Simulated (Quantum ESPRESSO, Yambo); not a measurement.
# Excitons of LiBr (Fm-3m): kernels and approximations, part 3 of 4

Wanted: excitons and ε₂ of LiBr (Fm-3m), with cost.

Quantum ESPRESSO 7.5 and Yambo 5.3.0; PBE and many-body steps on it, plane waves. Known limits of the many-body steps: not at the basis limit; no spin-orbit coupling; coarse k mesh; bindings not settled in the k mesh.

So far. Step 8 (Triplet (no exchange term)): The lowest triplet lies at 6.926 eV; without spin-orbit coupling triplets are dark, so no spectrum is read. Step 9 (Empty states on the mesh, 6×6×6 mesh, 19 bands): On this mesh the gap is 4.938 eV.

### Step 11. k mesh (6×6×6)

This step: Bethe-Salpeter equation on PBE with a scissors shift, plane waves, norm-conserving pseudopotentials.

File bse6.in:

```
optics
bss
bse
em1s
dipoles
rim_cut
RandQpts= 1000000
RandGvec= 1 RL
Chimod= "HARTREE"
BSKmod= "SEX"
BSEmod= "resonant"
BSSmod= "d"
BSENGexx= 20 Ry
BSENGBlk= 4 Ry
% BSEQptR
 1 | 1 |
%
% BSEBands
 8 | 11 |
%
% BEnRange
 0 | 10 | eV
%
% BDmRange
 0.1 | 0.1 | eV
%
BEnSteps= 101
% BLongDir
 1 | 0 | 0 |
%
% BndsRnXs
 7 | 19 |
%
NGsBlkXs= 4 Ry
% LongDrXs
 1 | 1 | 1 |
%
% KfnQP_E
 2.896 | 1.0 | 1.0 |
%
WRbsWF
FFTGvecs= 34 Ry
```

On the command line:

```bash
$ OMP_NUM_THREADS=1 mpirun -n 8 yambo -F bse6.in -J bse6 -C bse6 > bse6.log
```

Output:

```text
 Yambo, version 5.3.0

 [02] CORE Variables Setup
 =========================

  [... cell, symmetries and grids as in the set-up ...]

  [02.05] Energies & Occupations
  ==============================

  [X] === General ===
  [X] Electronic Temperature                        :  0.000000  0.000000 [eV K]
  [X] Bosonic    Temperature                        :  0.000000  0.000000 [eV K]
  [X] Finite Temperature mode                       : no
  [X] El. density                                   :  0.48050E+24 [cm-3]
  [X] Fermi Level                                   :  3.688161 [eV]

  [X] === Gaps and Widths ===
  [X] Conduction Band Min                           :  4.938103 [eV]
  [X] Valence Band Max                              :  0.000000 [eV]
  [X] Filled Bands                                  :  10
  [X] Empty Bands                                   :  11  19
  [X] Direct Gap                                    :  4.938103 [eV]
  [X] Direct Gap localized at k                     :  1
  [X] Indirect Gap                                  :  4.938103 [eV]
  [X] Indirect Gap between kpts                     :  1  1
  [X] Last valence band width                       :  1.136060 [eV]
  [X] 1st conduction band width                     :  2.744106 [eV]

 [03] Transferred momenta grid and indexing
 ==========================================

 [BZ sampling] Q-grid is User defined and/or read from the database

 IBZ Q-points                                      :  16
 BZ  Q-points                                      :  216

 K/Q-points units:
 rlu = crystal or reduced units; cc = cartesian coordinates; iku = interal k-units

 Q [ 1]         [rlu]:  0.000000  0.000000  0.000000
 Q [ 2]         [rlu]: -0.25020E-16 -0.25020E-16  0.16667
[...]

 [11] Game Over & Game summary
```

Numbers from this step:

| Item | Value |
| --- | --- |
| transitions in the window | 648 |
| direct gap of the transition levels | 7.834 eV |
| lowest state | 7.209 eV |
| first strong exciton (over a fiftieth of the strongest listed) | 7.209 eV |
| binding of the lowest state below the direct gap | 0.6247 eV |
| Coulomb term of one mesh cell | 0.6263 eV |

The binding is 1.00 times the screened Coulomb term of one mesh cell (0.63 eV), so it is not shown settled.

The lowest state lies at 7.209 eV, 0.625 eV under the direct gap.

The ε₂ has structure finer than the step of the table below, so its rows give means over 0.5 eV, whole bins alone (the curve runs from 0 to 10 eV). Peaks (eV: height): BSE 7.20: 7.59, 7.80: 17.1, 9.10: 5.39; no electron-hole interaction 8.70: 4.70, 9.50: 5.16, 9.80: 7.70.

Field along x; broadening 0.1 eV; transition window only. Limits: finite bands, cutoff and mesh; no spin-orbit coupling; exciton not shown settled in the k mesh. Table of ε₂ by photon energy; means over each step:

```csv
photon energy (eV),BSE,no electron-hole interaction
0.5,0.00799,0.00543
1.0,0.00915,0.00606
1.5,0.0106,0.00681
2.0,0.0124,0.00771
2.5,0.0147,0.00880
3.0,0.0178,0.0101
3.5,0.0220,0.0118
4.0,0.0280,0.0140
4.5,0.0368,0.0169
5.0,0.0511,0.0207
5.5,0.0766,0.0262
6.0,0.131,0.0344
6.5,0.309,0.0478
7.0,2.74,0.0749
7.5,5.78,0.220
8.0,6.52,0.504
8.5,2.55,1.92
9.0,4.28,3.24
9.5,2.57,3.87
```

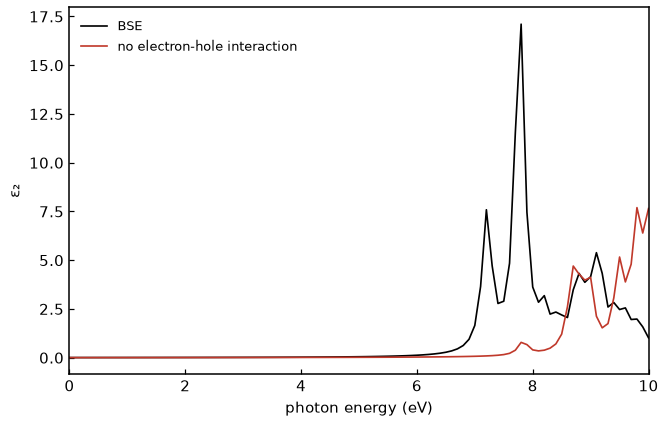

ε₂, plotted against photon energy.

### Step 12. Triplet (no exchange term)

bse7.in, as its differences from bse6.in of step 11:

```diff
@@ -12,3 +12,3 @@
 BSSmod= "d"
-BSENGexx= 20 Ry
+BSENGexx= 1 RL
 BSENGBlk= 4 Ry
```

On the command line:

```bash
$ OMP_NUM_THREADS=1 mpirun -n 8 yambo -F bse7.in -J bse7,bse6_W -C bse7 > bse7.log
```

Output:

```text
 Yambo, version 5.3.0

 [02] CORE Variables Setup
 =========================

  [... cell, symmetries and grids as in the set-up ...]

  [02.05] Energies & Occupations
  ==============================

  [X] === General ===
  [X] Electronic Temperature                        :  0.000000  0.000000 [eV K]
  [X] Bosonic    Temperature                        :  0.000000  0.000000 [eV K]
  [X] Finite Temperature mode                       : no
  [X] El. density                                   :  0.48050E+24 [cm-3]
[...]

 [11] Game Over & Game summary
[key lines of the parts left out:]
```

The lowest triplet lies at 7.164 eV; without spin-orbit coupling triplets are dark, so no spectrum is read.

### Step 13. Empty states on the mesh, 8×8×8 mesh, 19 bands

This step: Quantum ESPRESSO 7.5; DFT, PBE, plane waves, norm-conserving pseudopotentials.

File pw.in:

```
&control
  calculation = 'nscf'
  prefix = 'x'
  outdir = 'o'
  pseudo_dir = 'pseudo'
/
&system
  ibrav = 0
  nat = 2
  ntyp = 2
  ecutwfc = 76.0
  nbnd = 19
  force_symmorphic = .true.
/
&electrons
  conv_thr = 1e-9
  electron_maxstep = 80
  diago_full_acc = .true.
  diago_thr_init = 5e-6
/
ATOMIC_SPECIES
  Li 6.94 Li.upf
  Br 79.904 Br.upf
CELL_PARAMETERS angstrom
  0.0000000000 2.7506500000 2.7506500000
  2.7506500000 0.0000000000 2.7506500000
  2.7506500000 2.7506500000 0.0000000000
ATOMIC_POSITIONS crystal
  Li 0.0000000000 0.0000000000 0.0000000000
  Br 0.5000000000 0.5000000000 0.5000000000
K_POINTS automatic
  8 8 8 0 0 0
```

On the command line:

```bash
$ OMP_NUM_THREADS=1 mpirun -n 8 pw.x -nk 4 -in pw.in > pw.out
```

Output:

```text
[banner, memory and clock lines left out]
Program PWSCF v.7.5 starts

     Atomic positions and unit cell read from directory:
     o/x.save/

     Message from routine setup:
     using ibrav=0 with symmetry is DISCOURAGED, use correct ibrav instead

     bravais-lattice index     =            0
     lattice parameter (alat)  =       7.3510  a.u.
     unit-cell volume          =     280.8876 (a.u.)^3
     number of atoms/cell      =            2
     number of atomic types    =            2
     number of electrons       =        20.00
[...]
-55.1748 -55.1748 -55.1720 -55.1720 -55.1720 -40.6646  -9.6832   3.1048
     3.6460   3.6460   9.1526  13.4634  14.0246  14.0246  15.1213  15.1213
    16.3110  18.7906  18.7906

          k = 0.1768 0.1768-0.1768 (  3134 PWs)   bands (ev):

   -55.1748 -55.1748 -55.1720 -55.1720 -55.1720 -40.6642  -9.5235   2.0167
     3.5501   3.5501   9.6593  12.8955  12.8955  13.4294  16.0628  16.0628
    16.6885  21.5052  21.5052

          k = 0.2652 0.2652-0.2652 (  3148 PWs)   bands (ev):

     [... further k-points ...]

     highest occupied, lowest unoccupied level (ev):     3.6882    8.6263

     XML data file, pseudopotentials, collected wavefunctions
```

Run time: 2 s. Hardware: 8 MPI ranks; peak memory 0.05 GiB.

This step gave:

- gap: 4.938 eV
- k of the valence top: 0, 0, 0
- k of the conduction bottom: 0, 0, 0
- least direct gap: 4.938 eV
- k points computed: 29
- lowest point of the top converged band, above the valence top: 13.24 eV

On this mesh the gap is 4.938 eV.

### Step 14. Conversion and set-up

This step: Yambo 5.3.0; conversion and set-up on PBE, plane waves, norm-conserving pseudopotentials.

On the command line:

```bash
$ (cd o/x.save; p2y > p2y.log; mv SAVE ../..); yambo > setup.log
```

Output:

```text
 Yambo, version 5.3.0

 [02] CORE Variables Setup
 =========================

  [02.01] Unit cells
  ==================

  Cell kind             :  FCC
  Atoms in the cell     :  Li  Br
  number of Li atoms    :  1
  number of Br atoms    :  1

  List of atomic masses
  Mass of Li    :  6.940000
  Mass of Br    :  79.90400

  List of atomic coordinates    : [cc]
  Li1       :  0.000000  0.000000  0.000000  order 1
  Br1       :  5.197975  5.197975  5.197975  order 2

  Alat factors          :  5.197975  5.197975  5.197975 [a.u.]
  Direct lattice volume :  280.8876 [a.u.]
[...]
Q [ 1]         [rlu]:  0.000000  0.000000  0.000000
 Q [ 2]         [rlu]: -0.48872E-17 -0.48872E-17  0.12500
 Q [ 3]         [rlu]: -0.97745E-17 -0.97745E-17  0.25000
[...]
Q [ 8]         [rlu]: -0.97745E-17  0.12500      0.37500
 Q [ 9]         [rlu]: -0.19456E-16  0.12500      0.50000
 Q [10]         [rlu]:  0.19549E-16  0.12500     -0.37500
     [... 17 further rows ...]
 Q [28]         [rlu]:  0.125000 -0.500000 -0.375000
 Q [29]         [rlu]:  0.250000 -0.500000 -0.250000

  [03.01] X indexes
  =================

   [03.01.01] Sigma indexes
   ========================

 [06] Game Over & Game summary
```

### Step 15. k mesh (8×8×8)

This step: Bethe-Salpeter equation on PBE with a scissors shift, plane waves, norm-conserving pseudopotentials.

bse9.in, as its differences from bse7.in of step 12:

```diff
@@ -12,3 +12,3 @@
 BSSmod= "d"
-BSENGexx= 1 RL
+BSENGexx= 20 Ry
 BSENGBlk= 4 Ry
```

On the command line:

```bash
$ OMP_NUM_THREADS=1 mpirun -n 8 yambo -F bse9.in -J bse9 -C bse9 > bse9.log
```

Output:

```text
 Yambo, version 5.3.0

 [02] CORE Variables Setup
 =========================

  [... cell, symmetries and grids as in the set-up ...]

  [02.05] Energies & Occupations
  ==============================

  [X] === General ===
  [X] Electronic Temperature                        :  0.000000  0.000000 [eV K]
  [X] Bosonic    Temperature                        :  0.000000  0.000000 [eV K]
  [X] Finite Temperature mode                       : no
  [X] El. density                                   :  0.48050E+24 [cm-3]
[...]
==========================================================

   [BSE] Exchange components :   459
   [BSE] Correlation components :    51   331

    [08.01.05.01] Screened interaction header I/O
    =============================================

    [08.01.05.02] Main kernel loop
    ==============================

    [08.01.05.03] Wave-Function Phases
    ==================================

    [BSE] WF phases found       :  71.21049 [o/o]

   [08.01.06] BSE solver(s) @q1
   ============================

   [SLK-Digonalization]  Pools        :  2
   [SLK-Digonalization]  BLACS grid   :  2  2

   [08.01.07] Diago Solver @q1
   ===========================

 [11] Game Over & Game summary
```

This step gave:

| Quantity | Value |
| --- | --- |
| transitions in the window | 1536 |
| direct gap of the transition levels | 7.834 eV |
| lowest state | 7.320 eV |
| first strong exciton (over a fiftieth of the strongest listed) | 7.320 eV |
| binding of the lowest state below the direct gap | 0.5139 eV |
| Coulomb term of one mesh cell | 0.4720 eV |

The binding is 1.1 times the screened Coulomb term of one mesh cell (0.47 eV), so it is not shown settled.

The lowest state lies at 7.320 eV, 0.514 eV under the direct gap.

The ε₂ has structure finer than the step of the table below, so its rows give means over 0.5 eV, whole bins alone (the curve runs from 0 to 10 eV). Peaks (eV: height): BSE 7.30: 8.31, 7.70: 12.8, 8.10: 8.10, 8.80: 5.52, 9.50: 5.33; no electron-hole interaction 9.00: 4.24, 9.50: 6.89.

Field along x; broadening 0.1 eV; transition window only. Limits: finite bands, cutoff and mesh; no spin-orbit coupling; exciton not shown settled in the k mesh. Table of ε₂ by photon energy; means over each step:

| photon energy (eV) | BSE | no electron-hole interaction |
| --- | --- | --- |
| 0.5 | 0.00794 | 0.00538 |
| 1.0 | 0.00909 | 0.00600 |
| 1.5 | 0.0105 | 0.00673 |
| 2.0 | 0.0123 | 0.00761 |
| 2.5 | 0.0146 | 0.00868 |
| 3.0 | 0.0176 | 0.00999 |
| 3.5 | 0.0217 | 0.0116 |
| 4.0 | 0.0275 | 0.0137 |
| 4.5 | 0.0362 | 0.0165 |
| 5.0 | 0.0499 | 0.0202 |
| 5.5 | 0.0741 | 0.0253 |
| 6.0 | 0.124 | 0.0330 |
| 6.5 | 0.270 | 0.0452 |
| 7.0 | 1.77 | 0.0680 |
| 7.5 | 7.27 | 0.154 |
| 8.0 | 6.12 | 0.413 |
| 8.5 | 2.88 | 1.36 |
| 9.0 | 2.83 | 3.16 |
| 9.5 | 3.54 | 5.08 |

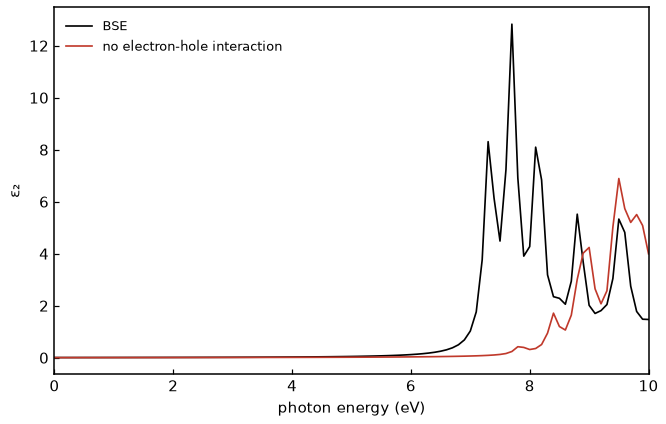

ε₂, plotted against photon energy.

### Step 16. Triplet (no exchange term)

bse10.in, as its differences from bse9.in of step 15:

```diff
@@ -12,3 +12,3 @@
 BSSmod= "d"
-BSENGexx= 20 Ry
+BSENGexx= 1 RL
 BSENGBlk= 4 Ry
```

On the command line:

```bash
$ OMP_NUM_THREADS=1 mpirun -n 8 yambo -F bse10.in -J bse10,bse9_W -C bse10 > bse10.log
```

Output:

```text
 Yambo, version 5.3.0

 [02] CORE Variables Setup
 =========================

  [... cell, symmetries and grids as in the set-up ...]

  [02.05] Energies & Occupations
  ==============================

  [X] === General ===
  [X] Electronic Temperature                        :  0.000000  0.000000 [eV K]
  [X] Bosonic    Temperature                        :  0.000000  0.000000 [eV K]
  [X] Finite Temperature mode                       : no
  [X] El. density                                   :  0.48050E+24 [cm-3]
[...]
=========================================

  [WARNING] [r,Vnl^pseudo] included in position and velocity dipoles.

  [WARNING] In case H contains other non local terms, these are neglected

 [07] Static Dielectric Matrix
 =============================

    [08.01.05.02] Main kernel loop
    ==============================

    [08.01.05.03] Wave-Function Phases
    ==================================

    [BSE] WF phases found       :  71.21049 [o/o]

   [08.01.06] BSE solver(s) @q1
   ============================

   [SLK-Digonalization]  Pools        :  2
   [SLK-Digonalization]  BLACS grid   :  2  2

   [08.01.07] Diago Solver @q1
   ===========================

 [11] Game Over & Game summary
```

The lowest triplet lies at 7.266 eV; without spin-orbit coupling triplets are dark, so no spectrum is read.

### Step 17. Empty states on the mesh, 10×10×10 mesh, 19 bands

This step: Quantum ESPRESSO 7.5; DFT, PBE, plane waves, norm-conserving pseudopotentials.

pw.in, as its differences from that of step 13:

```diff
@@ -31,2 +31,2 @@
 K_POINTS automatic
-  8 8 8 0 0 0
+  10 10 10 0 0 0
```

On the command line:

```bash
$ OMP_NUM_THREADS=1 mpirun -n 8 pw.x -nk 4 -in pw.in > pw.out
```

Output:

```text
[banner, memory and clock lines left out]
Program PWSCF v.7.5 starts

     Atomic positions and unit cell read from directory:
     o/x.save/

     Message from routine setup:
     using ibrav=0 with symmetry is DISCOURAGED, use correct ibrav instead

     bravais-lattice index     =            0
     lattice parameter (alat)  =       7.3510  a.u.
     unit-cell volume          =     280.8876 (a.u.)^3
     number of atoms/cell      =            2
     number of atomic types    =            2
     number of electrons       =        20.00
[...]
-55.1748 -55.1748 -55.1720 -55.1720 -55.1720 -40.6646  -9.7053   3.2943
     3.6605   3.6605   8.9927  13.6361  14.1641  14.1641  15.1580  15.1580
    16.2301  18.3042  18.3042

          k = 0.1414 0.1414-0.1414 (  3122 PWs)   bands (ev):

   -55.1748 -55.1748 -55.1720 -55.1720 -55.1720 -40.6644  -9.5946   2.4548
     3.5911   3.5911   9.5593  13.2405  13.3451  13.3451  15.5471  15.5471
    16.5343  20.3721  20.3721

          k = 0.2121 0.2121-0.2121 (  3143 PWs)   bands (ev):

     [... further k-points ...]

     highest occupied, lowest unoccupied level (ev):     3.6918    8.6263

     XML data file, pseudopotentials, collected wavefunctions
```

Elapsed: 2.6 s, on 8 MPI ranks; peak memory 0.42 GiB; 19 s of CPU time.

Numbers from this step:

- gap: 4.934 eV
- k of the valence top: 0, 0.1, -0.1
- k of the conduction bottom: 0, 0, 0
- least direct gap: 4.938 eV
- k points computed: 47
- lowest point of the top converged band, above the valence top: 13.23 eV

On this mesh the gap is 4.934 eV.

### Step 18. Conversion and set-up

This step: Yambo 5.3.0; conversion and set-up on PBE, plane waves, norm-conserving pseudopotentials.

On the command line:

```bash
$ (cd o/x.save; p2y > p2y.log; mv SAVE ../..); yambo > setup.log
```

Output:

```text
 Yambo, version 5.3.0

 [02] CORE Variables Setup
 =========================

  [02.01] Unit cells
  ==================

  Cell kind             :  FCC
  Atoms in the cell     :  Li  Br
  number of Li atoms    :  1
  number of Br atoms    :  1

  List of atomic masses
  Mass of Li    :  6.940000
  Mass of Br    :  79.90400

  List of atomic coordinates    : [cc]
  Li1       :  0.000000  0.000000  0.000000  order 1
  Br1       :  5.197975  5.197975  5.197975  order 2

  Alat factors          :  5.197975  5.197975  5.197975 [a.u.]
  Direct lattice volume :  280.8876 [a.u.]
[...]
Q [ 1]         [rlu]:  0.000000  0.000000  0.000000
 Q [ 2]         [rlu]: -0.33297E-17 -0.33297E-17  0.10000
 Q [ 3]         [rlu]:  0.48216E-17  0.48216E-17  0.20000
[...]
Q [ 8]         [rlu]:  0.24108E-17  0.10000      0.20000
 Q [ 9]         [rlu]:  0.24246E-17  0.10000      0.30000
 Q [10]         [rlu]: -0.33020E-17  0.10000      0.40000
     [... 35 further rows ...]
 Q [46]         [rlu]:  0.200000  0.400000 -0.300000
 Q [47]         [rlu]:  0.200000 -0.500000 -0.300000

  [03.01] X indexes
  =================

   [03.01.01] Sigma indexes
   ========================

 [06] Game Over & Game summary
```

[end of part 3 of 4]

[Paths, hosts, dates, memory and timing lines, banners, echoed tables and standing remarks are left out of the program output.]

[Logs are printed without paths, hosts, clocks, repeated set-up lines and the standing remarks that a program may print on its own settings, such as how far it seeks lower states.]

[Runs of the session that timed out or met a known fault of the program may be left out.]

[Hosts, paths, dates, database ids (printed as entryN), source tags and the programs' standing remarks are cut or masked in the printed files.]
